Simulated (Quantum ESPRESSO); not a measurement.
# Monolayer T-MoS2: surface electronic structure, part 2 of 4

Wanted: the bands by layer, the work function or ionisation potential, and valence spectra of monolayer T-MoS2.

Quantum ESPRESSO 7.5; DFT, PBE, plane waves, ultrasoft GBRV pseudopotentials, scalar-relativistic.

So far. Step 2 (The crystal that the slab is cut from): The run ends at a pressure of 7.66 GPa, with forces up to 0.98 eV/Å.

### 3. Relaxation

System of this step: MoS2. The cell holds 3 atoms: 2 S and 1 Mo. Its edges and angles: a = 3.171 Å, b = 3.171 Å, c = 18.057 Å, α = 90.0°, β = 90.0°, γ = 120.0°. It derives from MoS2. How the cell was made: sheets cut from a layered crystal; 1 sheet. Regions: L1, 1 atom (1 S); L2, 1 atom (1 Mo); L3, 1 atom (1 S). Vacuum lies along c.

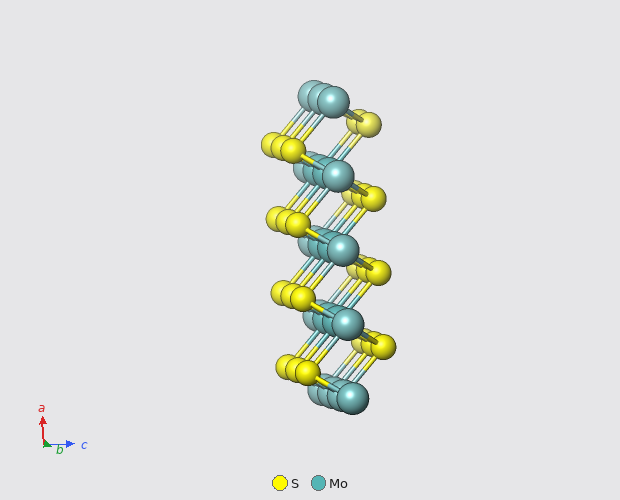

The cell of this step (sulfur yellow, molybdenum teal). 3×2×1 cells are drawn. Some periodic images of atoms are drawn too.

Levels and vacuum steps follow bond lengths, so the atoms are relaxed first. A dispersion term is on.

Input file relax.in:

```
&control
  calculation = 'relax'
  prefix = 'pes'
  outdir = './tmp'
  pseudo_dir = './pp'
  tprnfor = .true.
  nstep = 45
  forc_conv_thr = 0.00117
/
&system
  ibrav = 0
  nat = 3
  ntyp = 2
  ecutwfc = 40.0
  ecutrho = 200.0
  occupations = 'smearing'
  nbnd = 21
  smearing = 'fd'
  degauss = 0.00147
  vdw_corr = 'dft-d3'
  dftd3_version = 4
/
&electrons
  conv_thr = 3e-09
  mixing_beta = 0.3
  electron_maxstep = 120
  mixing_mode = 'local-TF'
/
&ions
/
ATOMIC_SPECIES
S 32.0600 s_pbe_v1.4.uspp.F.UPF
Mo 95.9500 mo_pbe_v1.uspp.F.UPF
CELL_PARAMETERS angstrom
 3.171000000 0.000000000 0.000000000
 -1.585500000 2.746166555 0.000000000
 0.000000000 0.000000000 18.057498333
ATOMIC_POSITIONS crystal
S 0.333333333 0.666666667 0.584660075
Mo 0.666666667 0.333333333 0.500000000
S 0.000000000 0.000000000 0.415339925
K_POINTS automatic
12 12 1 0 0 0
```

The run is started by

```
$ OMP_NUM_THREADS=1 mpirun -n 8 pw.x -nk 8 -in relax.in > relax.out
```

Log:

```text
[banner, memory and clock lines left out]
Program PWSCF v.7.5 starts

          URL

     Message from routine setup:
     using ibrav=0 with symmetry is DISCOURAGED, use correct ibrav instead

     G-vector sticks info

     bravais-lattice index     =            0
     lattice parameter (alat)  =       5.9923  a.u.
     unit-cell volume          =    1061.1513 (a.u.)^3
     number of atoms/cell      =            3
     number of atomic types    =            2
     number of electrons       =        26.00
     number of Kohn-Sham states=           21
     kinetic-energy cutoff     =      40.0000  Ry
     charge density cutoff     =     200.0000  Ry
     scf convergence threshold =      3.0E-09
     mixing beta               =       0.3000
     number of iterations used =            8  local-TF  mixing
     energy convergence thresh.=      1.0E-04
     force convergence thresh. =      1.2E-03
     Exchange-correlation= SLA  PW   PBE  PBE
                           (   1   4   3   4   0   0   0)
     nstep                     =           45

     celldm(1)=   5.992322  celldm(2)=   0.000000  celldm(3)=   0.000000
     celldm(4)=   0.000000  celldm(5)=   0.000000  celldm(6)=   0.000000

     crystal axes: (cart. coord. in units of alat)
               a(1) = (   1.000000   0.000000   0.000000 )
               a(2) = (  -0.500000   0.866025   0.000000 )
               a(3) = (   0.000000   0.000000   5.694575 )

     reciprocal axes: (cart. coord. in units 2 pi/alat)
               b(1) = (  1.000000  0.577350 -0.000000 )
               b(2) = (  0.000000  1.154701  0.000000 )
               b(3) = (  0.000000 -0.000000  0.175606 )

     PseudoPot. # 1 for S  read from file:
     ./pp/s_pbe_v1.4.uspp.F.UPF
     Pseudo is Ultrasoft + core correction, Zval =  6.0
     Generated by new atomic code, or converted to UPF format
     Using radial grid of  907 points,  6 beta functions with:
                l(1) =   0
                l(2) =   0
                l(3) =   1
                l(4) =   1
                l(5) =   2
                l(6) =   2
     Q(r) pseudized with  8 coefficients,  rinner =    1.300   1.300   1.300
                                                       1.300   1.300

     PseudoPot. # 2 for Mo read from file:
     ./pp/mo_pbe_v1.uspp.F.UPF
     Pseudo is Ultrasoft + core correction, Zval = 14.0
     Generated by new atomic code, or converted to UPF format
     Using radial grid of  889 points,  6 beta functions with:
                l(1) =   0
                l(2) =   0
                l(3) =   1
                l(4) =   1
                l(5) =   2
                l(6) =   2
     Q(r) pseudized with  6 coefficients,  rinner =    1.000   1.000   1.000
                                                       1.000   1.000

     atomic species   valence    mass     pseudopotential
     S                 6.00    32.06000     S ( 1.00)
     Mo               14.00    95.95000     Mo( 1.00)

     12 Sym. Ops., with inversion, found ( 6 have fractional translation)

   Cartesian axes

     site n.     atom                  positions (alat units)
         1        S      tau(   1) = (  -0.0000000   0.5773503   3.3293908  )
         2        Mo     tau(   2) = (   0.5000000   0.2886751   2.8472877  )
         3        S      tau(   3) = (   0.0000000   0.0000000   2.3651845  )

     DFT-D3 Dispersion Correction (3-body terms):
       Reference C6 values for interpolation:

         atom   Coordination number   C6
         S          0.000           268.01
         S          0.995           261.99
         S          1.990           251.62
         Mo         0.000          1691.79
         Mo         1.942          1004.01
         Mo        11.056           674.22

       Values used:

         atom   Coordination number  R0_AB[au]  C6      C8
         S          3.664            3.128    251.62  12327.25
         Mo        10.063            3.547    674.22  77634.20
         S          3.664            3.128    251.62  12327.25

         Molecular C6 ( Ry / a.u.^6 ) =      3323.66

     number of k points=    19  Fermi-Dirac smearing, width (Ry)=  0.0015
                       cart. coord. in units 2pi/alat
        k(    1) = (   0.0000000   0.0000000   0.0000000), wk =   0.0138889
        k(    2) = (   0.0000000   0.0962250   0.0000000), wk =   0.0833333
        k(    3) = (   0.0000000   0.1924501   0.0000000), wk =   0.0833333
        k(    4) = (   0.0000000   0.2886751   0.0000000), wk =   0.0833333
        k(    5) = (   0.0000000   0.3849002   0.0000000), wk =   0.0833333
        k(    6) = (   0.0000000   0.4811252   0.0000000), wk =   0.0833333
        k(    7) = (   0.0000000  -0.5773503   0.0000000), wk =   0.0416667
        k(    8) = (   0.0833333   0.1443376   0.0000000), wk =   0.0833333
        k(    9) = (   0.0833333   0.2405626   0.0000000), wk =   0.1666667
        k(   10) = (   0.0833333   0.3367877   0.0000000), wk =   0.1666667
        k(   11) = (   0.0833333   0.4330127   0.0000000), wk =   0.1666667
        k(   12) = (   0.0833333   0.5292377   0.0000000), wk =   0.1666667
        k(   13) = (   0.1666667   0.2886751   0.0000000), wk =   0.0833333
        k(   14) = (   0.1666667   0.3849002   0.0000000), wk =   0.1666667
        k(   15) = (   0.1666667   0.4811252   0.0000000), wk =   0.1666667
        k(   16) = (   0.1666667   0.5773503   0.0000000), wk =   0.0833333
        k(   17) = (   0.2500000   0.4330127   0.0000000), wk =   0.0833333
        k(   18) = (   0.2500000   0.5292377   0.0000000), wk =   0.1666667
        k(   19) = (   0.3333333   0.5773503   0.0000000), wk =   0.0277778

     Dense  grid:    50859 G-vectors     FFT dimensions: (  27,  27, 160)

     Smooth grid:    36101 G-vectors     FFT dimensions: (  27,  27, 144)

     Initial potential from superposition of free atoms

     starting charge      25.9989, renormalised to      26.0000

     negative rho (up, down):  2.436E-03 0.000E+00
     Starting wfcs are   21 randomized atomic wfcs

     per-process dynamical memory:    56.5 Mb

     Self-consistent Calculation

     iteration #  1     ecut=    40.00 Ry     beta= 0.30
     Davidson diagonalization with overlap
     ethr =  1.00E-02,  avg # of iterations =  7.4

     Threshold (ethr) on eigenvalues was too large:
     Diagonalizing with lowered threshold

     Davidson diagonalization with overlap
     ethr =  3.60E-04,  avg # of iterations =  3.8

     negative rho (up, down):  1.381E-03 0.000E+00

     total energy              =    -187.75445094 Ry
     estimated scf accuracy    <       0.10644424 Ry

[...]
Forces acting on atoms (cartesian axes, Ry/au):

     atom    1 type  1   force =     0.00000000    0.00000000    0.00045022
     atom    2 type  2   force =     0.00000000    0.00000000    0.00000000
     atom    3 type  1   force =     0.00000000    0.00000000   -0.00045022

     Total force =     0.000637     Total SCF correction =     0.000004
     Energy error            =      3.6E-04 Ry
     Gradient error          =      4.5E-04 Ry/Bohr

     number of scf cycles    =   4
     number of bfgs steps    =   3

     energy             old  =    -187.7376697152 Ry
     energy             new  =    -187.7380250923 Ry

     CASE: energy            _new < energy            _old

     new trust radius        =       0.0014179326 bohr
     new conv_thr            =            3.0E-11 Ry

ATOMIC_POSITIONS (crystal)
S                0.3333333330        0.6666666670        0.5879104288
Mo               0.6666666670        0.3333333330        0.5000000000
S               -0.0000000000        0.0000000000        0.4120895712

     XML data file
     NEW-OLD atomic charge density approx. for the potential

[...]
per-process dynamical memory:    62.4 Mb

     Self-consistent Calculation

[...]
Threshold (ethr) on eigenvalues was too large:
     Diagonalizing with lowered threshold

[...]
total energy              =    -187.73802575 Ry
[...]
iteration #  2     ecut=    40.00 Ry     beta= 0.30
     Davidson diagonalization with overlap
     ethr =  1.15E-09,  avg # of iterations =  1.0

[...]
total energy              =    -187.73802574 Ry
     estimated scf accuracy    <       0.00000010 Ry

     iteration #  3     ecut=    40.00 Ry     beta= 0.30
     Davidson diagonalization with overlap
     ethr =  3.93E-10,  avg # of iterations =  1.2

     negative rho (up, down):  2.465E-03 0.000E+00

     total energy              =    -187.73802575 Ry
     estimated scf accuracy    <       0.00000001 Ry

     iteration #  4     ecut=    40.00 Ry     beta= 0.30
     Davidson diagonalization with overlap
     ethr =  4.00E-11,  avg # of iterations =  2.1

     negative rho (up, down):  2.465E-03 0.000E+00

     total energy              =    -187.73802575 Ry
     estimated scf accuracy    <          7.3E-10 Ry

     iteration #  5     ecut=    40.00 Ry     beta= 0.30
     Davidson diagonalization with overlap
     ethr =  2.82E-12,  avg # of iterations =  3.5

     negative rho (up, down):  2.465E-03 0.000E+00

     total energy              =    -187.73802575 Ry
     estimated scf accuracy    <          2.6E-10 Ry

     iteration #  6     ecut=    40.00 Ry     beta= 0.30
     Davidson diagonalization with overlap
     ethr =  1.01E-12,  avg # of iterations =  1.8

     negative rho (up, down):  2.465E-03 0.000E+00

     total energy              =    -187.73802575 Ry
     estimated scf accuracy    <          1.1E-10 Ry

     iteration #  7     ecut=    40.00 Ry     beta= 0.30
     Davidson diagonalization with overlap
     ethr =  4.35E-13,  avg # of iterations =  1.1

     negative rho (up, down):  2.465E-03 0.000E+00

     total energy              =    -187.73802575 Ry
     estimated scf accuracy    <          6.7E-11 Ry

     iteration #  8     ecut=    40.00 Ry     beta= 0.30
     Davidson diagonalization with overlap
     ethr =  2.56E-13,  avg # of iterations =  1.9

     negative rho (up, down):  2.464E-03 0.000E+00

     total energy              =    -187.73802575 Ry
     estimated scf accuracy    <          3.4E-11 Ry

     iteration #  9     ecut=    40.00 Ry     beta= 0.30
     Davidson diagonalization with overlap
     ethr =  1.30E-13,  avg # of iterations =  1.0

     negative rho (up, down):  2.463E-03 0.000E+00

     End of self-consistent calculation

[...]
k = 0.0000-0.5774 0.0000 (  4544 PWs)   bands (ev):

[...]
k = 0.0833 0.5292 0.0000 (  4547 PWs)   bands (ev):

[...]
4.6358   5.9669   6.8246   8.0502   8.4998

          k = 0.1667 0.2887 0.0000 (  4516 PWs)   bands (ev):

[...]
3.7634   6.2148   6.6197   7.2132   8.1785

          k = 0.1667 0.3849 0.0000 (  4528 PWs)   bands (ev):

[...]
4.2901   7.0598   7.3388   7.5948   7.9693

          k = 0.1667 0.4811 0.0000 (  4562 PWs)   bands (ev):

[...]
4.5461   7.0342   7.2224   8.1460   8.7143

          k = 0.1667 0.5774 0.0000 (  4574 PWs)   bands (ev):

   -61.3199 -35.6706 -35.4727 -35.3213 -12.6486 -12.1338  -6.1042  -4.9743
    -4.1563  -3.6820  -3.1786  -2.5093  -0.2096   1.4746   1.9868   3.0950
     4.5446   6.6767   7.2076   8.9530   9.1116

          k = 0.2500 0.4330 0.0000 (  4558 PWs)   bands (ev):

   -61.3222 -35.6311 -35.4862 -35.3258 -12.5729 -12.4442  -5.4921  -5.0763
    -3.8953  -3.7778  -3.5321  -2.5955   0.4383   0.5555   2.1426   2.6687
     4.5231   7.4182   7.7659   7.9070   8.5689

          k = 0.2500 0.5292 0.0000 (  4578 PWs)   bands (ev):

   -61.3186 -35.6343 -35.5255 -35.3188 -12.4657 -12.2226  -5.6392  -5.1119
    -4.2757  -3.7717  -3.4664  -2.8814   0.3900   1.0661   1.7984   3.0655
     4.3089   7.2163   7.7572   8.5912   9.5952

          k = 0.3333 0.5774 0.0000 (  4590 PWs)   bands (ev):

   -61.3173 -35.5878 -35.5878 -35.3163 -12.2868 -12.2868  -5.1772  -5.1772
    -4.9686  -3.4388  -3.4388  -3.3003   0.9351   0.9351   1.3271   3.6921
     3.6921   7.0929   8.7087   8.7087   9.1297

     the Fermi energy is     0.4648 ev

!    total energy              =    -187.73802575 Ry
     estimated scf accuracy    <          1.1E-11 Ry
     smearing contrib. (-TS)   =      -0.00018777 Ry
     internal energy E=F+TS    =    -187.73783798 Ry

     The total energy is F=E-TS. E is the sum of the following terms:
     one-electron contribution =    -957.68115070 Ry
     hartree contribution      =     479.76887920 Ry
     xc contribution           =     -36.25105899 Ry
     ewald contribution        =     326.49403743 Ry
     DFT-D3 Dispersion         =      -0.06854492 Ry

     convergence has been achieved in   9 iterations

     negative rho (up, down):  2.463E-03 0.000E+00

     Forces acting on atoms (cartesian axes, Ry/au):

     atom    1 type  1   force =     0.00000000    0.00000000    0.00001098
     atom    2 type  2   force =     0.00000000    0.00000000    0.00000000
     atom    3 type  1   force =     0.00000000   -0.00000000   -0.00001098

     Total force =     0.000016     Total SCF correction =     0.000000
     Energy error            =      6.6E-07 Ry
     Gradient error          =      1.1E-05 Ry/Bohr

     bfgs converged in   5 scf cycles and   4 bfgs steps
     (criteria: energy <  1.0E-04 Ry, force <  1.2E-03 Ry/Bohr)

     End of BFGS Geometry Optimization

     Final energy             =    -187.7380257488 Ry

     File ./tmp/pes.bfgs deleted, as requested
Begin final coordinates

ATOMIC_POSITIONS (crystal)
S                0.3333333330        0.6666666670        0.5879104288
Mo               0.6666666670        0.3333333330        0.5000000000
S               -0.0000000000        0.0000000000        0.4120895712
End final coordinates

     XML data file, charge density, pseudopotentials, collected wavefunctions

                                        0.00s GPU  (     642 calls)

Note: The following floating-point exceptions are signalling: IEEE_UNDERFLOW_FLAG
Note: The following floating-point exceptions are signalling: IEEE_UNDERFLOW_FLAG
Note: The following floating-point exceptions are signalling: IEEE_UNDERFLOW_FLAG
Note: The following floating-point exceptions are signalling: IEEE_UNDERFLOW_FLAG
Note: The following floating-point exceptions are signalling: IEEE_UNDERFLOW_FLAG
Note: The following floating-point exceptions are signalling: IEEE_UNDERFLOW_FLAG
Note: The following floating-point exceptions are signalling: IEEE_UNDERFLOW_FLAG
Note: The following floating-point exceptions are signalling: IEEE_UNDERFLOW_FLAG
```

Elapsed: 43 s, on 8 MPI ranks of Arm Neoverse V2, shared host.

Step by step:

```csv
step,energy less that of the first step (eV),largest force (eV/Å)
1,0.0000,0.9469
2,-0.0305,0.6194
3,-0.0496,0.2741
4,-0.0544,0.0116
5,-0.0544,0.0003
```

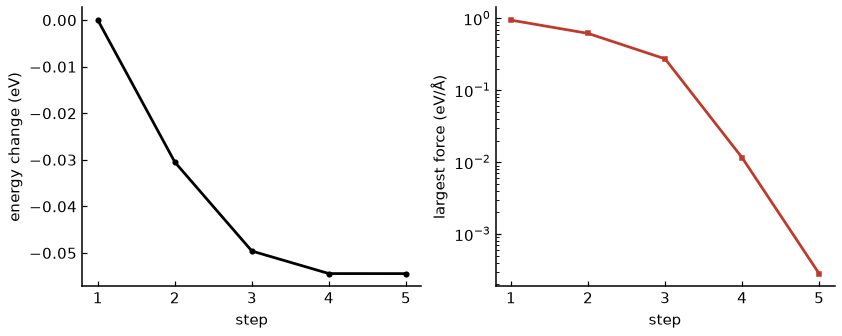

Energy and largest force along the relaxation.

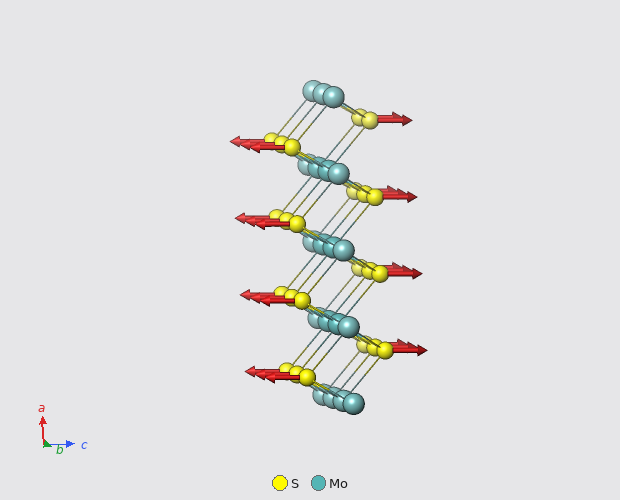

Displacements in the relaxation, exaggerated; the longest in the cell stands for 0.06 Å. 3×2×1 cells are drawn. Some periodic images of atoms are drawn too.

The atoms that moved most (Å):

```csv
atom,dx,dy,dz,length
S1,0.000,0.000,0.059,0.059
S3,0.000,0.000,-0.059,0.059
```

Final coordinates:

```xyz
3
Lattice="3.1710 0.0000 0.0000 -1.5855 2.7462 0.0000 0.0000 0.0000 18.0575" Properties=species:S:1:pos:R:3
S     0.0000    1.8308   10.6162
Mo    1.5855    0.9154    9.0287
S     0.0000    0.0000    7.4413
```

This step gave:

```yaml
free_energy: -2554.3060 eV
fermi_energy: 0.4648 eV
```

The relaxation ends 18 meV an atom lower, with a largest force of 2.8e-4 eV/Å.

(Part 2 of 4 ends here.)

[Logs are printed without paths, hosts, clocks, repeated set-up lines and the standing remarks that a program may print on its own settings, such as how far it seeks lower states.]

[Hosts, paths, dates, database ids (printed as entryN), source tags and the programs' standing remarks are cut or masked in the printed files.]

[Maps of the electrostatic potential energy from the unnamed code leave out the sawtooth potential of an applied field or a dipole correction, so their vacuum need not be flat; work functions include it.]
